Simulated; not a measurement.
# Charge state −1 of V_O in Al2O3 (R-3c), part 2 of 2

One charge state (−1) of a vacancy in Al2O3 (R-3c), run in a cell of 80 host atoms with 1 O taken out.

Plane-wave PAW DFT, PBEsol and r2SCAN; relaxation and single points of a defect supercell at fixed charge in a uniform background.

So far: The starting structure; Relaxing the atoms, PBEsol.

## 3. Levels and charges at this geometry

Level of this step: plane-wave PAW DFT, PBEsol; single point of a charged defect supercell on the structure relaxed with PBEsol; PAW set soft_1.

The relaxed structure is kept and the sampling changed to a 2×2×2 shifted mesh. This run also reports how far each state near the gap is spread, and the spin density at the nuclei.

The sampling is now a 2×2×2 shifted mesh.

qm1_M1.point/input.yaml reads:

```yaml
crystal:
  checkpoint: "../qm1_M1.relax.run"
  host: checkpoint
total_charge: -1
basis:
  ecutwfc: 420
  xc_grid: 2
hamiltonian:
  xc: pbesol
  pseudopotentials: { kind: paw, paw: { folder: soft_1 }, xc_functional: pbe }
kpoints:
  mp_grid: { grid: [2, 2, 2], shift: [0.5, 0.5, 0.5] }
magnetization:
  spin_polarized: true
  initial_magnetization: 1
  spin_locking: { lock_magnetization: hard }
scf:
  occupations: { method: fermi_dirac, width: 0.01 }
  max_iter: 100
output:
  forces: true
  eigenvalues: true
  charged_corrections:
    epsilon: [3.29, 3.29, 3.26]
    static_epsilon: [9.66, 9.66, 11.75]
    defect_position: [0.625, 0.277916, 0.472084]
  eigenstates: { localisation: true }
  populations: true
  efg: {}
checkpoint:
  read: "../qm1_M1.relax.run"
  write: "../qm1_M1.point.run"
  compress: false
  write_wavefunctions: false
  write_every: 100000
```

Launch:

```sh
$ dft run input.yaml --threads 4 --pin off --max-ram 7536MiB --backend cpu --events-out ev --progress --plain --runs-dir out
```

Numbers of over 12 decimals in the logs are rounded to 6 here.

Log:

```text
[...]
crystal.checkpoint: the structure is that of <dir>, a `relax` run, at its step 5: its result, under pbesol at a charge of -1 e; 79 atoms read, 0 with a starting moment; crystal.structure_sha256 for this input is
[...]
Crystal: 79 atoms, lattice volume = 684.717 Å³
Basis set: ecut = 420 eV, 13355 PW (Γ), exchange–correlation on 144×144×144 points (8 copies of the dense FFT grid, shifted against one another)
Bands: 269, of which v1, the nominal top of the filled ones, is band 190 counted from 1 (189 counted from 0)
Symmetry: 1 space group operations
[...]
k-points: 4 of 8 (time reversal used)
[...]
Stability of the state it starts from, as read at its close in the collinear treatment: not read negative (Ritz values of 1 − χ₀K, real part plus size of imaginary part, from 1.1 to 1.5, by its mixing steps under no symmetry); [...]
Starting moments: Σ|m| = 1 μB on 79 of 79 sites; this step starts from the density that it was given
[...]
iter 1 solved again at ethr=6.79e-5 eV; its pass at ethr=3.10e-3 eV (dr2=2.57e-1 eV) is discarded
[...]
SCF iter  10: F=-43251.835811 eV  HF=-43251.835811 eV  |F-HF|=8.00e-11  |Δ(HF+E_count)|=  3.49e-10  Δρ=1.40e-7 (↑1.40e-7 ↓1.31e-7)  dr2=3.62e-10  dr2_m=2.45e-11  M=1.000 μB ∫|m|=1.010 μB  ethr=2.15e-12  ⟨swp⟩=3.1  Hψ=3908  notcnv=0
SCF 1 converged in 10 iterations: F = -43251.835811 eV  dr2 = 3.62e-10
[...]
SCF converged after 10 iterations
[...]
Magnetization: 1.0000 μB (190.0000 up, 189.0000 down)
Absolute magnetization: 1.0093 μB (∫|ρ↑−ρ↓|, with the PAW one-centre terms)
[...]
Per-site moments (μB) at R_I (Å): [(0.00245806, 0.769069), (0.023338, 0.775885), (0.00302481, 0.766972), [... 76 left out ...]
Free energy (F): -43251.835811 eV
[...]
Internal energy: -43251.835810 eV  (E = F + TS)
E sigma→0 (E₀):  -43251.835811 eV
Entropy (-TS):   -0.000002 eV (-0.000 meV/atom)
Fermi energy:    14.058532 (↑ 14.367955, ↓ 12.040306) eV
[...]
--- Forces (eV/Å), atoms counted from 1 ---
  atom   1  Al     0.03660205    -0.04851917     0.17894267
  atom   2  Al     0.30625703    -0.04788873     0.36120113
  [... 13 atoms left out ...]
  atom  16  O     -0.01607849    -0.38977760     0.01660040
  [... 1 atom left out ...]
  atom  18  O     -0.08289517    -0.12614205    -0.43545827
  [... 22 atoms left out ...]
  atom  41  Al    -0.11100773    -0.29022650    -0.36166506
  [... 3 atoms left out ...]
  atom  45  O      0.07073205     0.03821797    -0.21134261
  [... 6 atoms left out ...]
  atom  52  Al    -0.21165723     0.18757980     0.48378787
  atom  53  Al    -0.05586849     0.27651588    -0.48330596
  [... 2 atoms left out ...]
  atom  56  O     -0.06827692    -0.04204441     0.21150623
  atom  57  O      0.15047338     0.00887842     0.43571430
  [... 21 atoms left out ...]
  atom  79  O      0.34605811    -0.18158093    -0.01679639
  max |Σ_I F_I| component: 4.98e-6 eV/Å
--- PAW observables at the nuclei: V_zz in 10²¹ V/m², potentials from the cell's mean, atoms counted from 1 ---
  [... 2 lines on atoms farther from the defect left out ...]
  atom   2  Al V_zz =    +0.938717   η = 0.3994   by run symmetry: allowed
            electrostatic potential = -1231.802323 V   contact ρ = 10084.720097 e/Å³   contact ρ_s (e/Å³): all electrons +2.123900, valence +2.170080
  [... 26 lines on atoms farther from the defect left out ...]
  atom  16  O  V_zz =    -4.102218   η = 0.3525   by run symmetry: allowed
[...]
atom  18  O  V_zz =    -4.019477   η = 0.7129   by run symmetry: allowed
[...]
atom  41  Al V_zz =    +0.936829   η = 0.3995   by run symmetry: allowed
[...]
atom  45  O  V_zz =    -3.808529   η = 0.4740   by run symmetry: allowed
[...]
atom  52  Al V_zz =    +0.668023   η = 0.7129   by run symmetry: allowed
[...]
atom  53  Al V_zz =    +0.668362   η = 0.7106   by run symmetry: allowed
[...]
atom  56  O  V_zz =    -3.809260   η = 0.4741   by run symmetry: allowed
[...]
atom  57  O  V_zz =    -4.019689   η = 0.7130   by run symmetry: allowed
[...]
atom  79  O  V_zz =    -4.101200   η = 0.3519   by run symmetry: allowed
[...]
F Makov-Payne    = n/a  (the rows are of the electrons' constant alone; dft place-levels tells what screens the charge)
[...]
--- Band table (eV; the first three rows and the last of 8) ---
[...]
[... further k-points left out ...]
--- Löwdin populations: 79 sites ---
  site symbol       q [e]    m [muB]
     0     Al      1.7665     0.0121
     1     Al      2.0619     0.1060
  [... 13 atoms left out ...]
    15      O      6.7799     0.0127
  [... 1 atom left out ...]
    17      O      6.7826     0.0182
  [... 22 atoms left out ...]
    40     Al      2.0617     0.1062
  [... 3 atoms left out ...]
    44      O      6.7794     0.0054
  [... 6 atoms left out ...]
    51     Al      1.9054     0.0473
    52     Al      1.9054     0.0471
  [... 2 atoms left out ...]
    55      O      6.7794     0.0053
    56      O      6.7826     0.0182
  [... 21 atoms left out ...]
    78      O      6.7799     0.0127
  spilling = 0.008069 (of n_electrons = 379.000000)
```

The job ended after 2.4 min (4 threads of Arm Neoverse V1, shared host; peak memory 3.8 GiB).

Reading the cycles: dr2 is the Hartree energy of the density residual (eV), the measure of convergence; HF is the Harris–Foulkes estimate of the energy, which meets the free energy F at convergence.

Under PBEsol at a 2×2×2 shifted mesh the largest force component on this structure is 0.48 eV/Å, so it isn't at rest in these settings.

From eigenstates.tsv, first k-point; energies on the run's zero. The participation number counts the atoms that a state is spread over, of 79; bands count from 0.

```
spin  band  energy (eV)  occupation  participation  largest share on  share
down   183        7.141        1.00           37.1               O20   0.06
down   184        7.154        1.00           46.7                O7   0.04
down   185        7.155        1.00           34.9               O25   0.07
down   186        7.294        1.00           43.1               O20   0.04
down   187        7.344        1.00           40.6               O26   0.05
down   188       10.116        1.00            9.3               Al2   0.20
down   189       13.857        0.00           75.7              Al52   0.02
down   190       14.782        0.00           17.7              Al41   0.12
down   191       15.014        0.00           13.0               Al2   0.13
down   192       15.192        0.00           19.5               Al2   0.13
down   193       15.596        0.00           49.7              Al52   0.06
  up   184        7.142        1.00           38.3                O7   0.05
  up   185        7.143        1.00           37.8               O25   0.06
  up   186        7.282        1.00           43.5               O20   0.04
  up   187        7.332        1.00           40.8               O26   0.05
  up   188        9.915        1.00            9.4               Al2   0.20
  up   189       13.809        1.00           74.3               Al2   0.02
  up   190       14.573        0.00           14.0              Al41   0.15
  up   191       14.821        0.00           12.3               Al2   0.13
  up   192       15.050        0.00           23.2               Al2   0.11
  up   193       15.524        0.00           55.7              Al52   0.05
  up   194       16.270        0.00           63.8              Al12   0.02
```

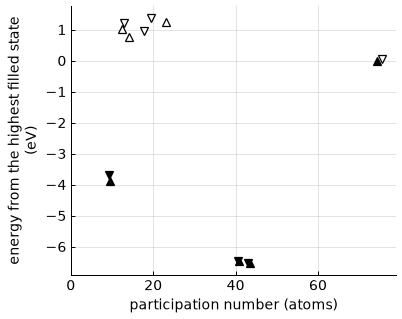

States next to the filling edge at the first k-point: energy against spread. Filled marks are occupied, open marks empty; triangles up and down are the spins.

Löwdin populations of the atoms near the centre, and their excess over far atoms of the same element, which can also hold differences between inequivalent host sites (the log counts sites from 0):

```
atom  distance from the centre (Å)  electrons  excess
 Al2                          1.75      2.062   0.299
Al41                          1.76      2.062   0.299
Al52                          1.97      1.905   0.143
Al53                          1.98      1.905   0.143
 O16                          2.51      6.780   0.001
 O79                          2.51      6.780   0.001
 O18                          2.63      6.783   0.004
 O57                          2.64      6.783   0.004
```

The atoms' spheres hold 0.40 of the 1 μB, none over 0.03 μB.

Isotropic hyperfine couplings from the contact spin densities (Fermi contact term with core polarisation, no dipolar part), the largest:

```
atom  isotope  distance from the centre (Å)  contact spin density (e/Å³)  A (MHz)
Al41     27Al                          1.76                         2.13    367.8
 Al2     27Al                          1.75                         2.12    366.9
Al52     27Al                          1.97                        0.783    135.2
Al53     27Al                          1.98                        0.779    134.6
Al14     27Al                          4.33                        0.487     84.1
Al13     27Al                          4.35                        0.486     84.0
Al70     27Al                          4.17                        0.485     83.7
Al32     27Al                          4.17                        0.484     83.7
 O18      17O                          2.63                        0.891    -80.0
 O57      17O                          2.64                        0.890    -79.9
```

## 4. Single point on the relaxed structure, r2SCAN

r2SCAN on the same structure is run to see how far the result rests on the functional, though not on the errors that semilocal functionals share; the sampling changes too, to one point at (¼, ¼, ¼), so differences hold both changes.

The sampling is now one point at (¼, ¼, ¼).

qm1_M1.r2scan/input.yaml reads:

```yaml
crystal:
  checkpoint: "../qm1_M1.relax.run"
  host: checkpoint
total_charge: -1
basis:
  ecutwfc: 500
  xc_grid: 2
hamiltonian:
  xc: r2scan
  pseudopotentials: { kind: paw, paw: { folder: soft_1 } }
kpoints:
  mp_grid: { grid: [1, 1, 1], shift: [0.25, 0.25, 0.25] }
magnetization:
  spin_polarized: true
  initial_magnetization: 1
  spin_locking: { lock_magnetization: hard }
scf:
  occupations: { method: fermi_dirac, width: 0.01 }
  max_iter: 100
output:
  forces: true
  eigenvalues: true
  charged_corrections:
    epsilon: [3.29, 3.29, 3.26]
    static_epsilon: [9.66, 9.66, 11.75]
    defect_position: [0.625, 0.277916, 0.472084]
checkpoint:
  write: "../qm1_M1.r2scan.run"
  compress: false
  write_wavefunctions: false
  write_every: 100000
```

Log:

```text
[...]
Warning: This run holds its total moment fixed (magnetization.spin_locking.lock_magnetization: hard) and mixes its density by anderson or broyden (scf.mixing.algorithm, typed or taken by auto). [...]
[...]
Crystal: 79 atoms, lattice volume = 684.717 Å³
Basis set: ecut = 500 eV, 17407 PW (Γ), exchange–correlation on 150×150×150 points (8 copies of the dense FFT grid, shifted against one another)
Bands: 269, of which v1, the nominal top of the filled ones, is band 190 counted from 1 (189 counted from 0)
Symmetry: 1 space group operations
[...]
k-points: 1
[...]
Starting moments: Σ|m| = 1 μB on 79 of 79 sites
[...]
E sigma→0 (E₀):  -44137.180585 eV
Fermi energy:    14.489169 (↑ 14.658981, ↓ 12.238025) eV
[...]
--- Forces (eV/Å), atoms counted from 1 ---
  atom   1  Al     0.05055042    -0.06845242     0.13695267
  atom   2  Al     0.20607499    -0.10248254    -0.08357001
  [... 13 atoms left out ...]
  atom  16  O     -0.01872728    -0.18158419     0.02843961
  [... 1 atom left out ...]
  atom  18  O     -0.15700730    -0.27395035    -0.36699047
  [... 22 atoms left out ...]
  atom  41  Al    -0.01342089    -0.23105225     0.08345554
  [... 3 atoms left out ...]
  atom  45  O      0.11896326     0.04119592    -0.11755766
  [... 6 atoms left out ...]
  atom  52  Al    -0.24921131     0.19741139     0.10977411
  atom  53  Al    -0.04525118     0.31422705    -0.10915547
  [... 2 atoms left out ...]
  atom  56  O     -0.09474209    -0.08228046     0.11765215
  atom  57  O      0.31519356    -0.00087329     0.36710173
  [... 21 atoms left out ...]
  atom  79  O      0.16709653    -0.07552711    -0.02847311
  max |Σ_I F_I| component: 1.54e-3 eV/Å
[...]
--- Band table (eV) ---
[...]
[key lines of the parts left out:]
SCF converged after 16 iterations
Magnetization: 1.0000 μB (190.0000 up, 189.0000 down)
Free energy (F): -44137.180585 eV
```

Run time: 74 s. Hardware: 4 threads; peak memory 2.7 GiB; 4.8 min of CPU time.

Under r2SCAN at one point at (¼, ¼, ¼) the largest force component on this structure is 0.37 eV/Å, so it isn't at rest in these settings. Filled and empty levels lie 0.15 eV apart, against 0.07 eV under PBEsol at the same k-points.

The atoms' spheres hold 0.41 of the 1 μB, none over 0.02 μB.

From the caveats of place-levels on the PBEsol run of this state at a 2×2×2 shifted mesh, each cut to its opening words:

- charge −1 (1 μB): it parts from the run at its places by a charge that spreads by about 2.3 Å along one vector (1.4 Å or more is wide), by its potential at epsilon [3.29, 3.29, [...]
- charge −1 (1 μB): a band-filling correction moves a carrier to the host's band edge, which changes its energy by -0.881 eV
- charge −1 (1 μB): the host's ions (past the first shell or, of a walk that freed a part, those that it held) aren't shown at rest: they stand up to 0.027 Å off their sites, 0.08 [...]
- charge −1 (1 μB): its moments are held at its close (magnetization.spin_locking), by a field of 0.202 eV a Bohr magneton, and its energy and levels are of the state that this [...]

## 5. Results

* charge: −1
* total moment: 1.00 μB, locked in the input
* energy gained in the first finished relaxation of this state as set up: 1.81 eV, from the randomly displaced start
* largest displacement from the ideal sites (PBEsol): 0.11 Å
* atoms nearest to the centre (PBEsol): Al 1.75, Al 1.76, Al 1.97, Al 1.98, O 2.51, O 2.51 Å
* states at the filling edge: highest filled above lowest empty

In words: At charge −1 the cell relaxes by 1.81 eV from its start (a figure that depends in part on that start) in its first finished relaxation; after the last one (PBEsol) atoms stand up to 0.11 Å from the ideal sites. place-levels (PBEsol) holds charge −1 at 1 μB, and puts (0/−1) at 6.04 eV (with band filling) above the valence top, with a gap of 6.04 eV. The energy fell by 1.808 eV from the randomly displaced start; against the sites as typed, Al2 ends farthest off, by 0.11 Å, once the mean shift is taken out. Under PBEsol at a 2×2×2 shifted mesh the largest force component on this structure is 0.48 eV/Å, so it isn't at rest in these settings. Against a neutral run at the same places, place-levels reads the difference in charge as wide (2.28 Å where it is widest against the cell, wide from 1.36 Å); the carrier so read can be that of either run. Under PBEsol at a 2×2×2 shifted mesh, the highest filled level lies above the lowest empty one, over k-points or spin channels, under a smearing of 0.01 eV. Under PBEsol at a 2×2×2 shifted mesh, the place-levels run that reads this state adds a band-filling term of -0.88 eV, which it does where it finds carriers beyond a band edge of the host. Under PBEsol the spin or a carrier reads as spread out; as far as it is, those hyperfine couplings shrink as the cell grows and aren't those of a centre alone. Under r2SCAN at one point at (¼, ¼, ¼), the place-levels run that reads this state adds a band-filling term of -0.46 eV, which it does where it finds carriers beyond a band edge of the host. What this leaves open: PBEsol makes the gap too small and tends to spread out bound carriers; force components of up to 0.48 eV/Å remain in a run at the final settings.

[Logs are printed without paths, hosts, clocks, repeated set-up lines and the standing remarks that a program may print on its own settings, such as how far it seeks lower states.]

[Hosts, paths, dates, database ids (printed as entryN), source tags and the programs' standing remarks are cut or masked in the printed files.]

[A defect's name tells the site on which it was built; relaxed atoms can leave that site.]

[For some hosts the program warned that the k-mesh of the response run may be too coarse for force constants and the static dielectric constant; such warnings are not shown here.]
